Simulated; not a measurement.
# The band structure of BN

BN (space group P6₃/mmc, No. 194), with a = 2.504 Å and c = 6.661 Å. These bands were computed with PBE (a plane-wave cutoff of 420 eV and 12 × 12 × 4 k-points). Dots are the computed points. Zero is the top of the valence band.

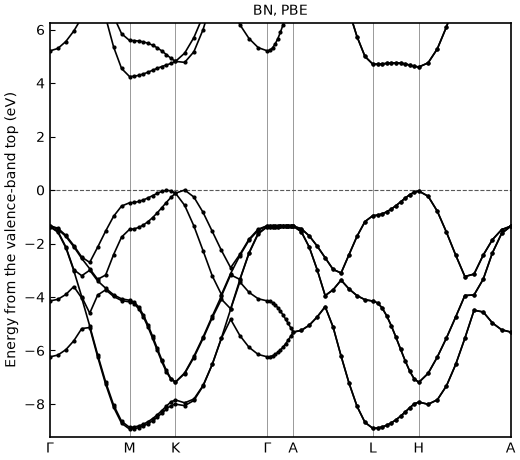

Along this path the valence-band top lies between K and Γ (about 10 % of the way from K) and the conduction-band bottom at M. That makes an indirect gap of 4.24 eV. Vertical transitions start at 4.64 eV, at H. Another maximum, between K and M (about 20 % of the way from K), lies only 14 meV lower. The top valence bands (6 of them) reach down to −8.9 eV. Gaps from PBE tend to fall short of measured ones, often by a third or more.

```
point  highest filled (eV)  lowest empty (eV)  difference (eV)
    Γ                −1.33               5.20             6.54
    M                −0.48               4.24             4.72
    K                −0.12               4.81             4.93
    A                −1.35               7.55             8.90
    L                −0.96               4.70             5.66
    H                −0.04               4.60             4.64
```

Some of these levels lie outside the frame of the plot.

Measured cost: 8.5 s on 1 × NVIDIA H100 80GB HBM3 (shared by up to 6 runs) with 3 threads of AMD EPYC 7R13 (Zen 3), shared host (SCF and bands, PBE, BN, 4 atoms, k-mesh 12×12×4, cutoff 420 eV).
